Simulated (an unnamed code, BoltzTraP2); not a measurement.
# Band extrema and thermoelectric coefficients of SrGaGeH, part 2 of 3

Aim: where do the bands of SrGaGeH have their extrema, how heavy are electrons and holes, and what Seebeck coefficient follows?

unnamed code; DFT LDA, scalar-relativistic, plane waves, PAW.

So far, gap on the ground-state mesh (eV): step 2 (a first look on a coarse mesh) 0.169; step 3 (relaxing cell and atoms, k-mesh 9×9×8, smearing width 0.01 eV) 0.348.

### 4. Relaxation, k-mesh 12×12×8, smearing width 0.02 eV

This relaxation starts from the cell in which the run before ended, with a plane-wave basis chosen for that cell.

Input file input.yaml:

```yaml
crystal:
  lattice:
    - [4.1528468857, 0.0, 0.0]
    - [-2.0764234429, 3.5964709011, 0.0]
    - [0.0, 0.0, 4.7822794829]
  atoms:
    - { symbol: Sr, position: [0.3333333333, 0.6666666667, -0.0038855272] }
    - { symbol: Ga, position: [0.0, 0.0, 0.5534825398] }
    - { symbol: Ge, position: [0.6666666667, 0.3333333333, 0.4339272938] }
    - { symbol: H, position: [0.0, 0.0, 0.9150756936] }
kpoints:
  mp_grid: { grid: [12, 12, 8] }
hamiltonian:
  xc: lda
scf:
  occupations: { method: gaussian, width: 0.02 }
output:
  forces: true
  stress: true
  eigenvalues: true
  write_density: true
  write_potential: true
  elf: true
  volumetric_format: npy
relax:
  adjacent_minimum: "off"
  f_tol: 0.005
  max_steps: 80
  cell: { stress_tol: 0.05 }
```

Command:

```
> dft run input.yaml --threads 2 --pin off --max-ram 5120MiB --backend cpu --events-out ev --progress --plain --runs-dir out
```

Numbers of over 12 decimals in the logs are rounded to 6 here.

The program printed:

```text
[...]
Crystal: 4 atoms, lattice volume = 71.426 Å³
Basis set: ecut = 420 eV, 1389 PW (Γ)
Bands: 23, of which v1, the nominal top of the filled ones, is band 19 counted from 1 (18 counted from 0)
Symmetry: 6 space group operations
[...]
k-points: 131 of 1152 (time reversal used)
[...]
--- Relaxed structure (1 steps of the walk, 1 accepted, 1 SCFs on fresh bases) ---
[...]
cell:  # Å, volume = 71.4262 Å³
    - [4.152847, 2.8867452203066584e-11, 0.0]
    - [-2.076423, 3.596471, 0.0]
    - [0.0, 0.0, 4.7822794829]
  atoms:
    - { symbol: Sr, position: [0.333333, 0.666667, -0.00388553] }
    - { symbol: Ga, position: [0.0, 0.0, 0.5534825398] }
    - { symbol: Ge, position: [0.666667, 0.333333, 0.433927] }
    - { symbol: H, position: [0.0, 0.0, 0.9150756936] }
[key lines of the parts left out:]
SCF converged after 5 iterations
Free energy (F): -11384.896722 eV
Fermi energy:    9.546399 eV
P = ⅓ Tr σ = 0.0022 GPa (0.022 kbar)
```

It took 24 s on 2 threads of Arm Neoverse V2, shared host; peak memory 0.53 GiB.

Little changed from the start: no atom moved by 0.005 Å and no cell edge by 0.1 %.

Numbers from this step:

- free energy: -11384.8967 eV
- pressure: 0.002159 GPa
- energy per atom: -2846.2242 eV
- CBM k: 0, -0.5, 0
- gap on the ground-state mesh: 0.3395 eV
- direct gap on the ground-state mesh: 0.4608 eV

For the gap on the ground-state mesh, step 3 gave 0.348 eV; this run, with k-mesh 12×12×8 and smearing width 0.02 eV, gives 0.340 eV.

### 5. Tighter thresholds

The runs that follow take small differences, which need a base closer to rest than an ordinary relaxation gives.

input.yaml, the sections that differ from step 4:

```yaml
scf:
  occupations: { method: fixed }
output:
  forces: true
  stress: true
  eigenvalues: true
relax:
  adjacent_minimum: "off"
  f_tol: 0.001
  max_steps: 60
  cell: { stress_tol: 0.01 }
# crystal, kpoints, hamiltonian: as in step 4
```

The program printed:

```text
[...]
Crystal: 4 atoms, lattice volume = 71.426 Å³
Basis set: ecut = 420 eV, 1389 PW (Γ)
Bands: 23, of which v1, the nominal top of the filled ones, is band 19 counted from 1 (18 counted from 0)
Symmetry: 6 space group operations
[...]
k-points: 131 of 1152 (time reversal used)
[...]
--- Relaxed structure (4 steps of the walk, 3 accepted, 1 SCFs on fresh bases) ---
[...]
cell:  # Å, volume = 71.4374 Å³
    - [4.152296, 2.8863623236156735e-11, 0]
    - [-2.076148, 3.595994, 0]
    - [0, 0, 4.784301]
  atoms:
    - { symbol: Sr, position: [0.333333, 0.666667, -0.00394501] }
    - { symbol: Ga, position: [0, 0, 0.553487] }
    - { symbol: Ge, position: [0.666667, 0.333333, 0.433987] }
    - { symbol: H, position: [0, 0, 0.915071] }
[key lines of the parts left out:]
SCF converged after 6 iterations
Free energy (F): -11384.896725 eV
Fermi energy:    9.374022 eV
P = ⅓ Tr σ = 0.0016 GPa (0.016 kbar)
```

Run time: 50 s. Hardware: 2 threads; peak memory 0.53 GiB; 100 s of CPU time.

Little changed from the start: no atom moved by 0.005 Å and no cell edge by 0.1 %.

This step gave:

```yaml
pressure: 0.001586 GPa
gap_on_the_ground_state_mesh: 0.3426 eV
direct_gap_on_the_ground_state_mesh: 0.4652 eV
```

### 6. Bands over the whole zone

Transport needs the bands over the whole zone. They are solved at fixed density on 18×18×12 points, with empty bands.

Input file input.yaml:

```yaml
crystal:
  lattice:
    - [4.1522960496, 0.0, 0.0]
    - [-2.0761480248, 3.595993863, 0.0]
    - [0.0, 0.0, 4.7843007322]
  atoms:
    - { symbol: Sr, position: [0.3333333333, 0.6666666667, -0.0039450062] }
    - { symbol: Ga, position: [0.0, 0.0, 0.5534867155] }
    - { symbol: Ge, position: [0.6666666667, 0.3333333333, 0.4339873791] }
    - { symbol: H, position: [0.0, 0.0, 0.9150709115] }
kpoints:
  mp_grid: { grid: [12, 12, 8] }
  band_path:
    path:
      - [[0.0, 0.0, 0.0], [0.5, 0.0, 0.0], [0.33333333, 0.33333333, 0.0], [0.0, 0.0, 0.0], [0.0, 0.0, 0.5], [0.5, 0.0, 0.5], [0.33333333, 0.33333333, 0.5], [0.0, 0.0, 0.5]]
      - [[0.5, 0.0, 0.5], [0.5, 0.0, 0.0]]
      - [[0.33333333, 0.33333333, 0.5], [0.33333333, 0.33333333, 0.0]]
    npoints: 8
hamiltonian:
  xc: lda
scf:
  occupations: { method: gaussian, width: 0.01 }
  n_extra_bands: 10
output:
  eigenvalues: true
  boltztrap: { nscf_kmesh: [18, 18, 12] }
checkpoint:
  read: start.run
  write: ck
  compress: false
  write_wavefunctions: false
  write_every: 100000
```

The program printed:

```text
[...]
Crystal: 4 atoms, lattice volume = 71.437 Å³
Basis set: ecut = 420 eV, 1389 PW (Γ)
Bands: 29, of which v1, the nominal top of the filled ones, is band 19 counted from 1 (18 counted from 0)
Symmetry: 6 space group operations
[...]
k-points: 131 of 1152 (time reversal used)
[...]
Stability of the state it starts from, as read at its close in the unpolarized treatment: not read negative (Ritz values of 1 − χ₀K, real part plus size of imaginary part, from 1.0 to 3.7, by its mixing steps under the symmetry group of the SCF that read it)
[...]
SCF iter   3: F=-11384.896725 eV  HF=-11384.896725 eV  |F-HF|=3.49e-10  |Δ(HF+E_count)|=  5.15e-10  Δρ=1.23e-6  dr2=4.97e-10  ethr=3.10e-12  ⟨swp⟩=1.3  Hψ=9110  notcnv=0
SCF 1 converged in 3 iterations: F = -11384.896725 eV  dr2 = 4.97e-10
[...]
NSCF: frozen V_eff on 75 k-points
[...]
SCF converged after 3 iterations
Free energy (F): -11384.896725 eV
[...]
Internal energy: -11384.896725 eV  (E = F + TS)
E sigma→0 (E₀):  -11384.896725 eV
Fermi energy:    9.545184 eV
[...]
--- Band table (eV; the first three rows and the last of 131) ---
  k-point 0: bands = [... 15 lower, 4.4693, 7.4537, 8.4967, 8.4967, 9.9898, 12.7187, 12.7187, 13.5506, ... 6 higher]
  k-point 1: bands = [... 15 lower, 4.1521, 7.7276, 8.5653, 8.5653, 10.0833, 12.2304, 12.2304, 13.4702, ... 6 higher]
  k-point 2: bands = [... 15 lower, 3.4997, 8.2998, 8.7538, 8.7538, 10.2540, 11.6005, 11.6005, 12.8358, ... 6 higher]
  k-point 130: bands = [... 15 lower, 1.8888, 4.9572, 6.0114, 7.8193, 11.7432, 13.3543, 13.7486, 14.3263, ... 6 higher]
```

Run time: 40 s. Hardware: 2 threads; peak memory 0.61 GiB; 79 s of CPU time.

The electronic bands at the labelled points (eV, zero at the Fermi level of the run; v1 is the highest filled band, c1 the lowest empty one):

| point | v3 | v2 | v1 | c1 | c2 | c3 | c4 |
| --- | --- | --- | --- | --- | --- | --- | --- |
| Γ | -2.09 | -1.05 | -1.05 | 0.45 | 3.17 | 3.17 | 4.00 |
| M | -3.70 | -2.05 | -1.14 | 0.17 | 1.53 | 2.71 | 2.99 |
| K | -4.38 | -3.20 | -1.19 | 0.47 | 2.46 | 3.69 | 5.22 |
| Γ | -2.09 | -1.05 | -1.05 | 0.45 | 3.17 | 3.17 | 4.00 |
| A | -0.43 | -0.43 | -0.17 | 0.29 | 1.42 | 1.42 | 2.54 |
| L | -4.79 | -2.48 | -2.10 | 1.16 | 3.13 | 4.30 | 5.11 |
| H | -4.59 | -3.53 | -1.73 | 2.20 | 3.81 | 4.20 | 4.78 |
| A | -0.43 | -0.43 | -0.17 | 0.29 | 1.42 | 1.42 | 2.54 |
| jump to L | -4.79 | -2.48 | -2.10 | 1.16 | 3.13 | 4.30 | 5.11 |
| M | -3.70 | -2.05 | -1.14 | 0.17 | 1.53 | 2.71 | 2.99 |
| jump to H | -4.59 | -3.53 | -1.73 | 2.20 | 3.81 | 4.20 | 4.78 |
| K | -4.38 | -3.20 | -1.19 | 0.47 | 2.46 | 3.69 | 5.22 |

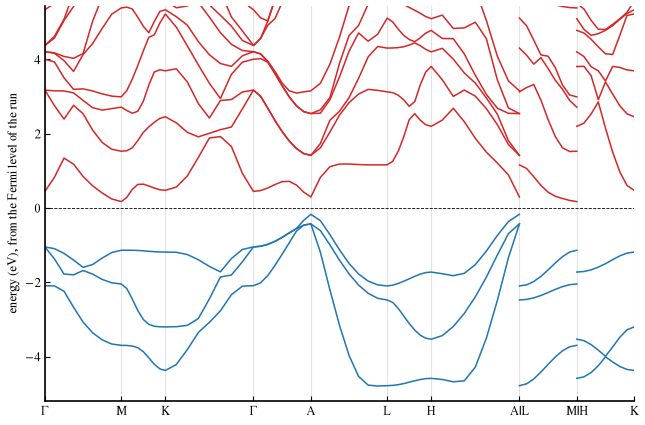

Electronic bands along the path; lines of filled and empty bands in two colours.

The path shows an indirect gap of 0.34 eV (valence top at A, conduction bottom at M). The least direct gap is 0.46 eV.

### 7. Effective masses

The curvature is taken from levels at small steps around each extremum, in 13 directions and at two step lengths.

input.yaml, the sections that differ from step 6:

```yaml
kpoints:
  mp_grid: { grid: [12, 12, 8] }
output:
  eigenvalues: true
  eigenstates:
    kpoints:
      - [0.0, -0.5, 0.0]
      - [0.005286868, -0.502643434, 0.0]
      - [0.0, -0.495421438, 0.0]
      - [0.0, -0.5, 0.006091561]
      - [0.00373838, -0.498631658, 0.0]
      - [0.00373838, -0.505106722, 0.0]
      - [0.00373838, -0.50186919, 0.004307384]
      - [0.00373838, -0.50186919, -0.004307384]
      [... 204 more points cut here ...]
# crystal, hamiltonian, scf, checkpoint: as in step 6
```

The program printed:

```text
[...]
Crystal: 4 atoms, lattice volume = 71.437 Å³
Basis set: ecut = 420 eV, 1389 PW (Γ)
Bands: 29, of which v1, the nominal top of the filled ones, is band 19 counted from 1 (18 counted from 0)
Symmetry: 6 space group operations
[...]
k-points: 131 of 1152 (time reversal used)
[...]
SCF iter   3: F=-11384.896725 eV  HF=-11384.896725 eV  |F-HF|=3.49e-10  |Δ(HF+E_count)|=  5.15e-10  Δρ=1.23e-6  dr2=4.97e-10  ethr=3.10e-12  ⟨swp⟩=1.3  Hψ=9110  notcnv=0
SCF 1 converged in 3 iterations: F = -11384.896725 eV  dr2 = 4.97e-10
[...]
SCF converged after 3 iterations
Free energy (F): -11384.896725 eV
[...]
Internal energy: -11384.896725 eV  (E = F + TS)
E sigma→0 (E₀):  -11384.896725 eV
Fermi energy:    9.545184 eV
[...]
--- Band table (eV; the first three rows and the last of 131) ---
  k-point 0: bands = [... 15 lower, 4.4693, 7.4537, 8.4967, 8.4967, 9.9898, 12.7187, 12.7187, 13.5506, ... 6 higher]
  k-point 1: bands = [... 15 lower, 4.1521, 7.7276, 8.5653, 8.5653, 10.0833, 12.2304, 12.2304, 13.4702, ... 6 higher]
  k-point 2: bands = [... 15 lower, 3.4997, 8.2998, 8.7538, 8.7538, 10.2540, 11.6005, 11.6005, 12.8358, ... 6 higher]
  k-point 130: bands = [... 15 lower, 1.8888, 4.9572, 6.0114, 7.8193, 11.7432, 13.3543, 13.7486, 14.3263, ... 6 higher]
```

It took 25 s on 2 threads; peak memory 0.53 GiB; 50 s of CPU time.

This step gave:

```yaml
gap: 0.3426 eV
least_direct_gap_at_the_extrema: 0.4652 eV
```

Principal masses from central differences at 0.008 and 0.03 1/Å; none where several bands meet, where no mass tensor could be fitted or where the gap at the point is too small for a parabola. Band extrema:

| band | point | k1 | k2 | k3 | valleys in the zone | degeneracy | E - E_VBM (eV) | direct gap there (eV) | m1 (m_e) | m2 (m_e) | m3 (m_e) | DOS mass of one valley (m_e) | conductivity mass (m_e) | non-parabolicity (1/eV) |
| --- | --- | --- | --- | --- | --- | --- | --- | --- | --- | --- | --- | --- | --- | --- |
| conduction | M | 0 | -0.5 | 0 | 3 | 1 | 0.3426 | 1.31 | 0.123 | 0.33 | 9.09 | 0.716 | 0.266 | - |
| conduction | A | 0 | 0 | -0.5 | 1 | 1 | 0.4652 | 0.4652 | 0.0347 | 0.0347 | 0.137 | 0.0549 | 0.0462 | 1.8 |
| conduction | Γ | 0 | 0 | 0 | 1 | 1 | 0.6158 | 1.493 | 0.0926 | 0.0927 | 1 | 0.205 | 0.133 | 0.75 |
| valence | A | 0 | 0 | -0.5 | 1 | 1 | 0 | 0.4652 | 0.124 | 0.246 | 0.249 | 0.197 | 0.186 | - |

Cartesian directions of the cell. Directional masses, by row:

| band | point | branch from the edge | offset from the edge (eV) | m along 100 (m_e) | m along 010 (m_e) | m along 001 (m_e) | m along 110 (m_e) | m along 101 (m_e) | m along 011 (m_e) | m along 111 (m_e) |
| --- | --- | --- | --- | --- | --- | --- | --- | --- | --- | --- |
| conduction | M | 1 | 0 | 0.123 | 0.58 | 0.717 | 0.203 | 0.209 | 8.19 | 0.357 |
| conduction | A | 1 | 0 | 0.0347 | 0.0347 | 0.138 | 0.0347 | 0.0554 | 0.0554 | 0.0462 |
| conduction | Γ | 1 | 0 | 0.0927 | 0.0927 | 1.01 | 0.0927 | 0.17 | 0.169 | 0.133 |
| valence | A | 1 | 0 | 0.247 | 0.249 | 0.124 | 0.247 | 0.165 | 0.167 | 0.185 |

The band alignment (eV, zero at the valence-band maximum):

|  | energy (eV) |
| --- | --- |
| conduction M | 0.34 |
| conduction A | 0.47 |
| conduction Γ | 0.62 |
| valence A | 0.00 |

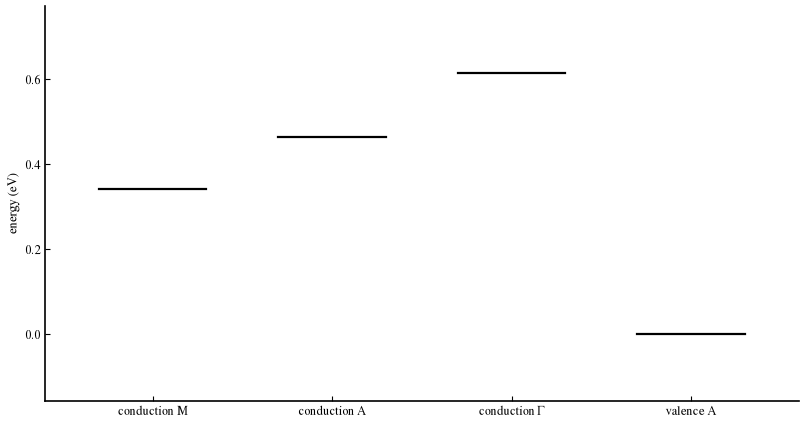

Band alignment.

The refined gap is 0.343 eV, within a few meV of the value on the ground-state mesh.

[end of part 2 of 3]

[Launcher and loader lines and one remark on files are left out of these logs.]

[Logs are printed without paths, hosts, clocks, repeated set-up lines and the standing remarks that a program may print on its own settings, such as how far it seeks lower states.]

[Hosts, paths, dates, database ids (printed as entryN), source tags and the programs' standing remarks are cut or masked in the printed files.]
